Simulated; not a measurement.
Run report: TiC, geometry relaxation

TiC (R-3m, 2 atoms in the cell), computed with DFT PBEsol, scalar-relativistic, plane waves, PAW, no spin polarisation.

The structure derives from an entry of the Crystallography Open Database. It belongs to a series of runs on one base structure; here: film's bulk on the substrate's plane, third vector and atoms relaxed.

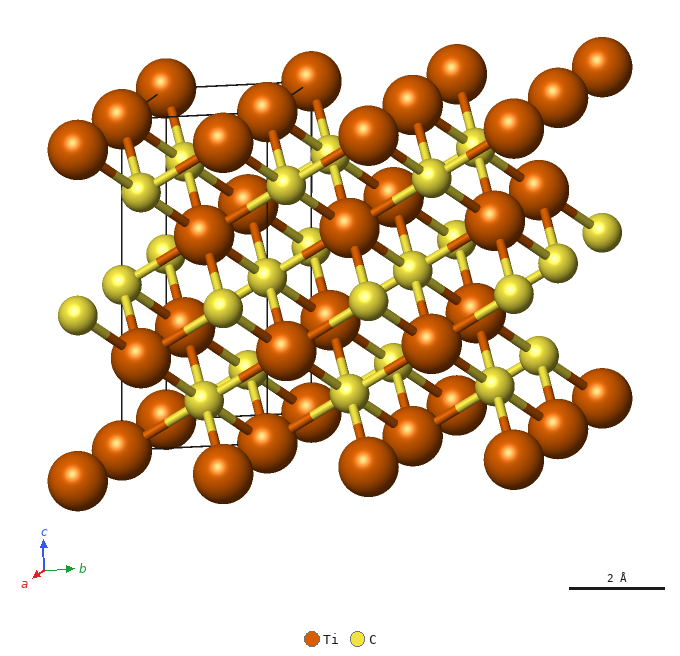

Figure 1. The starting structure (ball-and-stick view of the cell 3 times as large as that of the calculation, set on its symmetry axes, repeated 2 × 3 × 1, seen slightly off an axis). An atom can appear more than once, as a periodic image. Near neighbours in the periodic cell (some may lie outside the picture): Ti has 6 C at 2.17 Å; C has 6 Ti at 2.17 Å.

## Results in brief

```tsv
quantity	value
outcome	converged
space group (tolerance 0.01 Å)	R-3m (166)
electrons treated	16
free energy	−2722.3454 eV
Fermi energy	14.279 eV
gap on the k-point mesh	none (metallic)
pressure	−11.15 GPa
final volume	20.71 Å³
largest force (length of the vector) at the end	under 0.001 eV/Å
final cell	a = 3.139 Å, b = 3.139 Å, c = 3.029 Å, α = 90.00°, β = 58.78°, γ = 120.00°
hardware	2 threads of AMD EPYC (Zen 5), 32 GiB of memory available, shared host
wall time	7.1 s (CPU time 14 s)
peak memory	0.52 GiB
```

## Remarks

The program warns: the k-point mesh lowers the symmetry that the run can use.

## The input
```yaml
crystal:
  lattice:
    - [3.1393032037, 0.0, 0.0]
    - [-1.5696516019, 2.7187163246, 0.0]
    - [1.5696516019, 0.9062387749, 2.3811018101]
  atoms:
    - { symbol: Ti, position: [0.0, 0.0, 0.0] }
    - { symbol: C, position: [0.0, 0.5, 0.5] }
basis:
  ecutwfc: 420
kpoints:
  mp_grid: { grid: [12, 12, 14] }
hamiltonian:
  xc: pbesol
scf:
  occupations: { method: gaussian, width: 0.1 }
output:
  forces: true
  stress: true
  eigenvalues: true
relax:
  adjacent_minimum: "off"
  f_tol: 0.01
  max_steps: 50
  cell: { fix: [a, b, gamma], stress_tol: 0.1 }
```

Run as:
```bash
dft run input.yaml --threads 2 --pin off --max-ram 5120MiB --backend cpu --events-out ev --progress --plain --runs-dir out
```

## Log
```
Warning: crystal.symmetry: narrowed to the stabiliser of the k-point mesh — unitary ops 12 → 4; excluded 8 operations that carry a point of the 12×12×14 mesh (shift [0, 0, 0]) off the mesh (the run samples exactly the mesh kpoints.mp_grid names, as under crystal.symmetry.detect: false, and its converged state has the mesh's symmetry, not the crystal's; ε∞, the Born charges and the force constants of a linear response (`dielectric:` by the response, `phonons.method: dfpt`) are averaged over those of the crystal's operations that the state keeps within a tolerance, where `mesh_tensors`, `unaveraged_element` or `gamma_mean_max_change_ev_ang2` stands beside them; a row that `dielectric.field_direction` solves alone is averaged likewise, with nothing beside; a Γ-centred mesh of equal divisions is mapped onto itself by every operation and keeps the whole group, as does a half-shifted one under kpoints.further_shifts: images)
Engine: dft, x86_64-unknown-linux-gnu
Pseudopotentials: kind: paw
Pseudopotential: Ti, paw, valence charge 12, recommended cutoff 420 eV (normal), Ti.paw
Pseudopotential: C, paw, valence charge 4, recommended cutoff 420 eV (normal), C.paw
Functional definition: PBEsol
  exchange = pbesol_x
  correlation = pbesol_c
Crystal: 2 atoms, lattice volume = 20.322 Å³
Basis set: ecut = 420 eV, 379 PW (Γ), exchange–correlation on 48×48×48 points (8 copies of the dense FFT grid, shifted against one another)
Bands: 12, of which v1, the nominal top of the filled ones, is band 8 counted from 1 (7 counted from 0)
Symmetry: 4 space group operations
k-points: 554 of 2016
Non-local potential: Ti, projectors of the file, l = 0: 3, l = 1: 2, l = 2: 3, l = 3: 1
Non-local potential: C, projectors of the file, l = 0: 2, l = 1: 2, l = 2: 1
PAW form: soft (Blöchl's): semilocal exchange-correlation on the pseudo side does not see the compensation charge
PAW frozen core: Ti, regenerated for the run's functional, and the local potential with it (the file was generated under x = pbe(κ = 0.804, μ = 0.2195149727645171), c = pbe(β = 0.06672455060314922))
PAW frozen core: C, regenerated for the run's functional, and the local potential with it (the file was generated under x = pbe(κ = 0.804, μ = 0.2195149727645171), c = pbe(β = 0.06672455060314922))
PAW one-centre angular grid: Ti, 590 points (default); XC on 64 Gauss nodes
PAW one-centre angular grid: C, 110 points (default); XC on 64 Gauss nodes
Initial density: superposition of atomic densities (neutral atoms: chi_scale 0, normalization atom), corrected by the library's trained network
Initial wavefunctions: pseudopotential atomic-orbital guess
Functional: x = pbesol(κ = 0.804, μ = 0.12345679012345678), c = pbesol(β = 0.046)
SCF iter   1: F=—  HF=-2722.342119 eV  |F-HF|=—  |Δ(HF+E_count)|=         —  Δρ=1.09e-2  dr2=2.75e-2  ethr=1.77e-3  ⟨swp⟩=4.2  Hψ=32993  notcnv=0
preconditioner: auto → none  [metal: Δε(μ)=0.020 eV  Ē_g=7.823 eV  σ=0.100 eV  W_gap=0.11  n_scr=6 (ndim 8)  ℏωp=23.3 eV  f_vac=0.000  D(μ)=0.36/eV (n_scr^D=0)  sad-step TF]
SCF iter   2: F=—  HF=-2722.338163 eV  |F-HF|=—  |Δ(HF+E_count)|=   3.96e-3  Δρ=7.22e-3  dr2=1.34e-2  ethr=1.72e-4  ⟨swp⟩=1.0  Hψ=11080  notcnv=0
SCF iter   3: F=—  HF=-2722.335560 eV  |F-HF|=—  |Δ(HF+E_count)|=   2.60e-3  Δρ=6.65e-4  dr2=5.52e-5  ethr=8.36e-5  ⟨swp⟩=2.1  Hψ=7998  notcnv=0  defer=1
SCF iter   4: F=—  HF=-2722.335538 eV  |F-HF|=—  |Δ(HF+E_count)|=   2.20e-5  Δρ=1.26e-4  dr2=1.45e-6  ethr=3.45e-7  ⟨swp⟩=3.0  Hψ=11206  notcnv=0  defer=1
iter 5 did not close the SCF: its close was put off for the readings that it lacked (scf_convergence_deferred on its scf_iter line)
SCF iter   5: F=-2722.335538 eV  HF=-2722.335539 eV  |F-HF|=2.34e-8  |Δ(HF+E_count)|=   9.25e-7  Δρ=1.15e-5  dr2=3.00e-8  ethr=9.08e-9  ⟨swp⟩=2.1  Hψ=8043  notcnv=0  defer=1
SCF iter   6: F=-2722.335539 eV  HF=-2722.335539 eV  |F-HF|=2.59e-11  |Δ(HF+E_count)|=   6.38e-9  Δρ=8.08e-7  dr2=8.13e-11  ethr=1.88e-10  ⟨swp⟩=2.0  Hψ=21584  notcnv=0
SCF 1 converged in 6 iterations: F = -2722.335539 eV  dr2 = 8.13e-11
  greatest PAW one-centre occupation: 0.999 electrons in one spin orbital (limit 2), on the Ti atom at site 0 (counted from 0), in its partial waves of l = 0
relax step   1: F+E_penalty+E_count = -2722.33553850 eV  Δ(F+E_penalty+E_count) = +0.000e0 eV  max|allowed force component| = 0.000e0 eV/Å  Δτ_max = 0.0000 Å  P = -6.760 GPa  Ω = 20.322 Å³  fix = [a, b, gamma]  reactions: a -17.129, b -11.276 GPa; gamma +3.379 GPa/rad  (6 SCF iters, dr2 threshold 1.00e-7 eV, accepted)
Crystal: 2 atoms, lattice volume = 20.786 Å³
Basis set: ecut = 420 eV, 393 PW (Γ), exchange–correlation on 48×48×48 points (8 copies of the dense FFT grid, shifted against one another)
Initial density: handed on by an earlier stage of this run
Initial wavefunctions: those handed on with the density
iter 1 solved again at ethr=2.57e-5 eV; its pass at ethr=3.10e-3 eV (dr2=4.11e-3 eV) is discarded
SCF iter   1: F=—  HF=-2722.345078 eV  |F-HF|=—  |Δ(HF+E_count)|=         —  Δρ=4.52e-3  dr2=4.83e-3  ethr=2.57e-5  ⟨swp⟩=1.0  Hψ=47103  notcnv=0
preconditioner: auto → none  [metal: Δε(μ)=0.006 eV  Ē_g=7.703 eV  σ=0.100 eV  W_gap=0.03  n_scr=8 (ndim 8)  ℏωp=23.0 eV  f_vac=0.000  D(μ)=0.36/eV (n_scr^D=0)]
SCF iter   2: F=—  HF=-2722.344266 eV  |F-HF|=—  |Δ(HF+E_count)|=   8.12e-4  Δρ=1.66e-3  dr2=6.40e-4  ethr=2.57e-5  ⟨swp⟩=2.0  Hψ=7598  notcnv=0
SCF iter   3: F=—  HF=-2722.344155 eV  |F-HF|=—  |Δ(HF+E_count)|=   1.12e-4  Δρ=1.69e-4  dr2=4.31e-6  ethr=4.00e-6  ⟨swp⟩=2.1  Hψ=7531  notcnv=0
SCF iter   4: F=—  HF=-2722.344155 eV  |F-HF|=—  |Δ(HF+E_count)|=   3.74e-7  Δρ=3.85e-5  dr2=9.77e-8  ethr=2.69e-8  ⟨swp⟩=2.1  Hψ=8378  notcnv=0
iter 5 did not close the SCF: its close was put off for the readings that it lacked (scf_convergence_deferred on its scf_iter line)
SCF iter   5: F=-2722.344155 eV  HF=-2722.344155 eV  |F-HF|=1.09e-11  |Δ(HF+E_count)|=   1.00e-7  Δρ=3.26e-6  dr2=1.06e-9  ethr=6.11e-10  ⟨swp⟩=2.5  Hψ=9449  notcnv=0
SCF iter   6: F=-2722.344155 eV  HF=-2722.344155 eV  |F-HF|=5.00e-12  |Δ(HF+E_count)|=  2.58e-10  Δρ=2.12e-7  dr2=8.17e-12  ethr=6.65e-12  ⟨swp⟩=1.2  Hψ=17925  notcnv=0
SCF 2 converged in 6 iterations: F = -2722.344155 eV  dr2 = 8.17e-12
relax step   2: F+E_penalty+E_count = -2722.34415519 eV  Δ(F+E_penalty+E_count) = -8.617e-3 eV  max|allowed force component| = 0.000e0 eV/Å  Δτ_max = 0.0000 Å  P = -11.997 GPa  Ω = 20.786 Å³  energy of the carried Pulay correction = -7.425e-4 eV  fix = [a, b, gamma]  reactions: a -20.753, b -13.688 GPa; gamma +4.079 GPa/rad  (6 SCF iters, dr2 threshold 2.00e-7 eV, accepted)
Crystal: 2 atoms, lattice volume = 20.712 Å³
iter 1 solved again at ethr=9.64e-7 eV; its pass at ethr=3.10e-3 eV (dr2=1.54e-4 eV) is discarded
SCF iter   1: F=—  HF=-2722.344667 eV  |F-HF|=—  |Δ(HF+E_count)|=         —  Δρ=7.35e-4  dr2=1.28e-4  ethr=9.64e-7  ⟨swp⟩=2.0  Hψ=44783  notcnv=0
preconditioner: auto → none  [metal: Δε(μ)=0.005 eV  Ē_g=7.752 eV  σ=0.100 eV  W_gap=0.03  n_scr=8 (ndim 8)  ℏωp=23.1 eV  f_vac=0.000  D(μ)=0.35/eV (n_scr^D=0)]
SCF iter   2: F=—  HF=-2722.344646 eV  |F-HF|=—  |Δ(HF+E_count)|=   2.08e-5  Δρ=2.67e-4  dr2=1.65e-5  ethr=8.01e-7  ⟨swp⟩=2.0  Hψ=7661  notcnv=0
iter 3 did not close the SCF: its close was put off for the readings that it lacked (scf_convergence_deferred on its scf_iter line)
SCF iter   3: F=-2722.344643 eV  HF=-2722.344643 eV  |F-HF|=9.89e-8  |Δ(HF+E_count)|=   3.12e-6  Δρ=3.24e-5  dr2=1.83e-7  ethr=1.03e-7  ⟨swp⟩=2.1  Hψ=7516  notcnv=0
iter 4 did not close the SCF: its close was put off for the readings that it lacked (scf_convergence_deferred on its scf_iter line)
SCF iter   4: F=-2722.344643 eV  HF=-2722.344643 eV  |F-HF|=2.32e-9  |Δ(HF+E_count)|=   1.87e-8  Δρ=6.58e-6  dr2=3.06e-9  ethr=1.14e-9  ⟨swp⟩=2.1  Hψ=8543  notcnv=0
iter 5 did not close the SCF: its close was put off for the readings that it lacked (scf_convergence_deferred on its scf_iter line)
SCF iter   5: F=-2722.344643 eV  HF=-2722.344643 eV  |F-HF|=8.59e-11  |Δ(HF+E_count)|=   2.59e-9  Δρ=1.01e-6  dr2=1.54e-10  ethr=1.92e-11  ⟨swp⟩=2.2  Hψ=9291  notcnv=0
SCF iter   6: F=-2722.344643 eV  HF=-2722.344643 eV  |F-HF|=1.82e-12  |Δ(HF+E_count)|=  1.36e-12  Δρ=1.03e-7  dr2=2.26e-12  ethr=1.00e-12  ⟨swp⟩=1.0  Hψ=18358  notcnv=0
SCF 3 converged in 6 iterations: F = -2722.344643 eV  dr2 = 2.26e-12
relax step   3: F+E_penalty+E_count = -2722.34464297 eV  Δ(F+E_penalty+E_count) = -4.878e-4 eV  max|allowed force component| = 1.183e-30 eV/Å  Δτ_max = 0.0000 Å  P = -11.195 GPa  Ω = 20.712 Å³  energy of the carried Pulay correction = -6.247e-4 eV  fix = [a, b, gamma]  reactions: a -20.217, b -13.325 GPa; gamma +3.979 GPa/rad  (6 SCF iters, dr2 threshold 2.00e-7 eV, accepted)
Initial wavefunctions: pseudopotential atomic-orbital guess (no wavefunctions were taken with the density)
iter 1 solved again at ethr=3.19e-9 eV; its pass at ethr=3.10e-3 eV (dr2=5.11e-7 eV) is discarded
SCF iter   1: F=—  HF=-2722.345378 eV  |F-HF|=—  |Δ(HF+E_count)|=         —  Δρ=2.25e-4  dr2=5.67e-7  ethr=3.19e-9  ⟨swp⟩=2.7  Hψ=50181  notcnv=0
preconditioner: auto → none  [metal: Δε(μ)=0.006 eV  Ē_g=7.748 eV  σ=0.100 eV  W_gap=0.03  n_scr=8 (ndim 8)  ℏωp=23.1 eV  f_vac=0.000  D(μ)=0.35/eV (n_scr^D=0)]
SCF iter   2: F=—  HF=-2722.345383 eV  |F-HF|=—  |Δ(HF+E_count)|=   4.91e-6  Δρ=1.12e-4  dr2=1.08e-7  ethr=3.19e-9  ⟨swp⟩=1.4  Hψ=7524  notcnv=0
SCF iter   3: F=—  HF=-2722.345385 eV  |F-HF|=—  |Δ(HF+E_count)|=   1.52e-6  Δρ=9.31e-6  dr2=1.13e-9  ethr=6.72e-10  ⟨swp⟩=2.3  Hψ=8745  notcnv=0
iter 4 did not close the SCF: its close was put off for the readings that it lacked (scf_convergence_deferred on its scf_iter line)
SCF iter   4: F=-2722.345385 eV  HF=-2722.345385 eV  |F-HF|=3.46e-11  |Δ(HF+E_count)|=   1.02e-8  Δρ=6.53e-7  dr2=1.49e-11  ethr=7.09e-12  ⟨swp⟩=2.5  Hψ=10202  notcnv=0
iter 5 did not close the SCF: its close was put off for the readings that it lacked (scf_convergence_deferred on its scf_iter line)
SCF iter   5: F=-2722.345385 eV  HF=-2722.345385 eV  |F-HF|=4.55e-13  |Δ(HF+E_count)|=  3.87e-11  Δρ=1.09e-7  dr2=6.68e-13  ethr=1.00e-12  ⟨swp⟩=1.0  Hψ=6648  notcnv=0
iter 6 did not close the SCF: its close was put off for the readings that it lacked (scf_convergence_deferred on its scf_iter line)
SCF iter   6: F=-2722.345385 eV  HF=-2722.345385 eV  |F-HF|=4.55e-13  |Δ(HF+E_count)|=    0.00e0  Δρ=9.17e-9  dr2=1.59e-14  ethr=1.00e-12  ⟨swp⟩=1.0  Hψ=6648  notcnv=0
iter 7 did not close the SCF: its close was put off for the readings that it lacked (scf_convergence_deferred on its scf_iter line)
SCF iter   7: F=-2722.345385 eV  HF=-2722.345385 eV  |F-HF|=4.55e-13  |Δ(HF+E_count)|=  4.55e-13  Δρ=1.56e-9  dr2=2.28e-16  ethr=1.00e-12  ⟨swp⟩=1.0  Hψ=6648  notcnv=0
SCF iter   8: F=-2722.345385 eV  HF=-2722.345385 eV  |F-HF|=9.09e-13  |Δ(HF+E_count)|=    0.00e0  Δρ=1.34e-9  dr2=4.26e-16  ethr=1.00e-12  ⟨swp⟩=1.5  Hψ=15803  notcnv=0
SCF 4 converged in 8 iterations: F = -2722.345385 eV  dr2 = 4.26e-16
relax step   4: F+E_penalty+E_count = -2722.34538470 eV  Δ(F+E_penalty+E_count) = -7.417e-4 eV  max|allowed force component| = 1.578e-30 eV/Å  Δτ_max = 0.0000 Å  P = -11.147 GPa  Ω = 20.712 Å³  fix = [a, b, gamma]  reactions: a -20.189, b -13.306 GPa; gamma +3.974 GPa/rad  stress off target by 6.96e-2 GPa on what of the cell is left free  SCF on the basis re-selected at this cell (its energy is not comparable with the rows above)  (8 SCF iters)
```

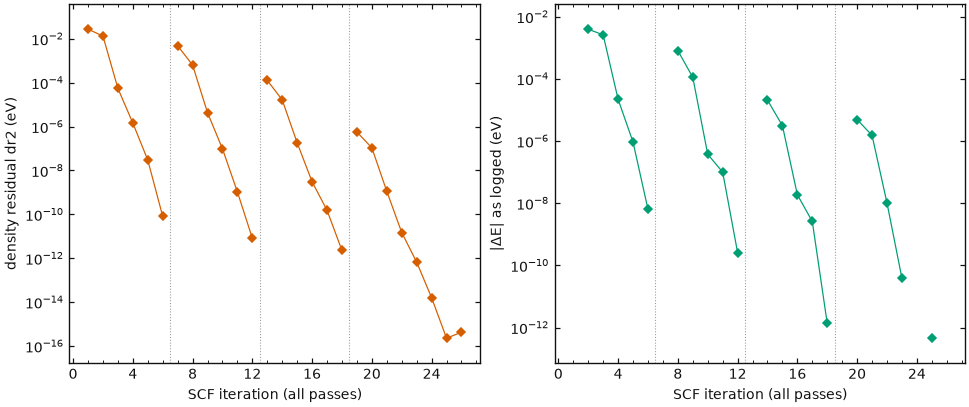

Figure 2. Convergence of the self-consistent field: density residual dr2 and size of the energy change against the SCF iteration. The dotted lines part the SCF passes of the relaxation: geometry steps, rejected trials and re-solves on a re-selected basis. The passes take 6, 6, 6 and 8 iterations.

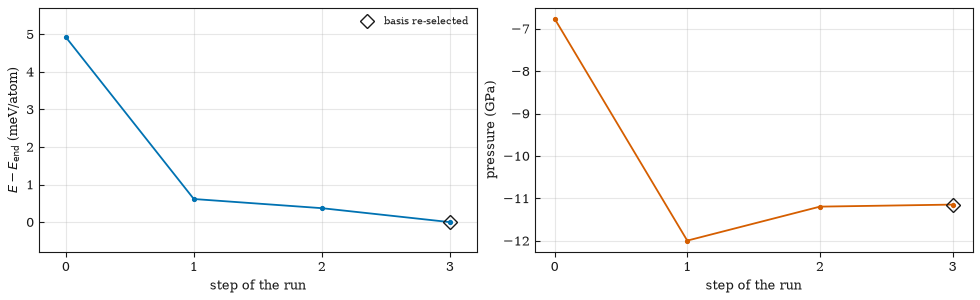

Figure 3. Progress of the relaxation, step by step (the first geometry is step 0 here and step 1 in the log).

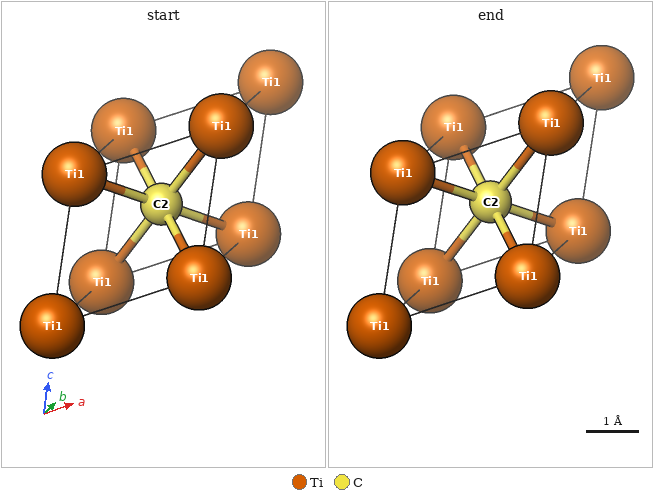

Figure 4. Before (left) and after (right) the relaxation, at one scale (ball-and-stick view of the reduced cell, seen slightly off an axis). No atom moves by more than 0.005 Å relative to the cell. The volume changes by +1.9 %, with a = b = c 2.992 → 3.029 Å (+1.2 %), α 63.3° → 62.4°, β 63.3° → 62.4°, γ 63.3° → 62.4°. Among the contacts that change: Ti1–C2 2.169 → 2.181 Å. The space group stays R-3m (No. 166). After 2 geometry steps the energy has fallen by 4.6 meV per atom. All forces vanish by symmetry, so only the cell relaxes. The pressure goes from −6.76 to −11.15 GPa. A last SCF at the same geometry on a re-selected plane-wave basis shifts the energy by −0.4 meV per atom. (Atoms are counted from 1 in the order of the input.)

```
basis re-selected at this cell: Δ(F+E_penalty+E_count) = -7.417e-4 eV, ΔP = +0.048 GPa vs the last step (what re-selecting the basis moved, of the pressure what is left beyond the Pulay correction that the steps carried, after the strain that the cell walked since its last selection, with what the two solves' SCF thresholds leave and, on support functions, any second-order correction that the steps lacked; it is no measure of the basis error at this ecutwfc). This SCF's stress stands 6.96e-2 GPa from its target on what of the cell is left free (relax.cell.stress_tol is 1.00e-1 GPa) and its largest allowed force component is 1.58e-30 eV/Å (relax.f_tol is 1.00e-2 eV/Å): within both
SCF converged after 8 iterations
Free energy (F): -2722.345385 eV
Harris-Foulkes:  -2722.345385 eV  (|F-HF|=9.09e-13)
Internal energy: -2722.343641 eV  (E = F + TS)
E sigma→0 (E₀):  -2722.344513 eV
Entropy (-TS):   -0.001744 eV (-0.872 meV/atom)
Fermi energy:    14.279204 eV
--- Per-component energies (eV) ---
  E_band       = -116.482639
  E_kinetic    = 360.313588
  E_local      = -786.992426  (includes V_loc(G=0)·N_el)
  E_nonlocal   = 33.170156
  E_hartree    = 317.245850
  E_xc         = -145.834917
  E_vxc        = -182.774260  (∫ρ·V_xc dr)
  E_paw        = -1116.052269  (= ΣΔE_a)
  E_vpaw       = -174.691551  (= ΣTr[D̂ρ^β])
  E_aug_tail   = 0.000153  (compensation charges beyond the density's cutoff)
  E_ewald      = -1384.354261
  E_core_change = 0.160485  (= ΣΔE_core)
  E_smearing   = -0.001744  (= −TS)
  E_closure    = -0.000000  (closes the sum)
  Σ components = -2722.345385   (vs F -2722.345385, Δ=0.00e0)
--- Forces (eV/Å), atoms counted from 1 ---
  atom   1  Ti     0.00000000     0.00000000    -0.00000000
  atom   2  C      0.00000000     0.00000000     0.00000000
  max |Σ_I F_I| component: 3.16e-30 eV/Å
--- Stress (GPa, compression-positive) ---
      -16.804983      -0.099255       0.025985
       -0.099255     -16.690373       0.015002
        0.025985       0.015002       0.054541
  P = ⅓ Tr σ = -11.1469 GPa (-111.469 kbar)
--- Band table (eV; the first three rows and the last of 554) ---
  k-point 0: bands = ["-42.0877", "-18.2449", "-18.2436", "-18.2071", "1.9639", "14.7314", "14.7317", "15.2569", "15.7956", "15.7964", "15.9852", "15.9861"]
  k-point 1: bands = ["-42.0836", "-18.2480", "-18.2468", "-18.2340", "2.0855", "14.5412", "14.5414", "14.7656", "15.0474", "15.0478", "16.3831", "17.0975"]
  k-point 2: bands = ["-42.0720", "-18.3087", "-18.2568", "-18.2556", "2.4402", "13.6232", "13.6236", "13.7316", "15.2224", "15.2231", "16.5994", "18.3406"]
  k-point 553: bands = ["-42.0224", "-18.7053", "-18.2728", "-18.2626", "5.3163", "8.4557", "11.3001", "11.7932", "16.8808", "17.1337", "18.2852", "22.1189"]
--- Relaxed structure (3 steps of the walk, 3 accepted, 1 SCFs on fresh bases) ---
  F+E_penalty+E_count = -2722.34538470 eV   max|allowed force component| = 1.578e-30 eV/Å   (the final SCF, on the basis selected at the relaxed cell)
  cell:  # Å, volume = 20.7117 Å³
    - [3.1393031797059563, -1.3828742656865658e-8, 0.00038820050924936984]
    - [-1.56965160187902, 2.718716324578603, 2.9439257471860143e-12]
    - [1.5699460286191942, 0.9064087622530962, 2.426969657529341]
  atoms:
    - { symbol: Ti, position: [-4.509251785837095e-35, -4.911113892815683e-35, 4.1073896787148667e-35] }
    - { symbol: C, position: [-5.551115123125783e-17, 0.5, 0.49999999999999994] }
```

## Trajectory as extended XYZ (Å, eV, eV/Å), 4 frames, from step=1 to step=4
```
2
Lattice="3.1393 0.0000 0.0000 -1.5697 2.7187 0.0000 1.5697 0.9062 2.3811" Properties=species:S:1:pos:R:3:forces:R:3 step=1 energy=-2722.33554 pressure_GPa=-6.76
Ti    0.0000    0.0000    0.0000    0.0000   0.0000   0.0000
C     0.0000    1.8125    1.1906    0.0000   0.0000   0.0000
2
Lattice="3.1393 0.0000 0.0003 -1.5697 2.7187 0.0000 1.5698 0.9064 2.4356" Properties=species:S:1:pos:R:3:forces:R:3 step=2 energy=-2722.34415 pressure_GPa=-12.00
Ti    0.0000    0.0000    0.0000    0.0000   0.0000   0.0000
C     0.0001    1.8125    1.2178    0.0000   0.0000   0.0000
2
Lattice="3.1393 0.0000 0.0004 -1.5697 2.7187 0.0000 1.5699 0.9064 2.4270" Properties=species:S:1:pos:R:3:forces:R:3 step=3 energy=-2722.34464 pressure_GPa=-11.20
Ti    0.0000    0.0000    0.0000    0.0000   0.0000   0.0000
C     0.0001    1.8126    1.2135    0.0000   0.0000   0.0000
2
Lattice="3.1393 0.0000 0.0004 -1.5697 2.7187 0.0000 1.5699 0.9064 2.4270" Properties=species:S:1:pos:R:3:forces:R:3 step=4 energy=-2722.34539 pressure_GPa=-11.15
Ti    0.0000    0.0000    0.0000    0.0000   0.0000   0.0000
C     0.0001    1.8126    1.2135    0.0000   0.0000   0.0000
```
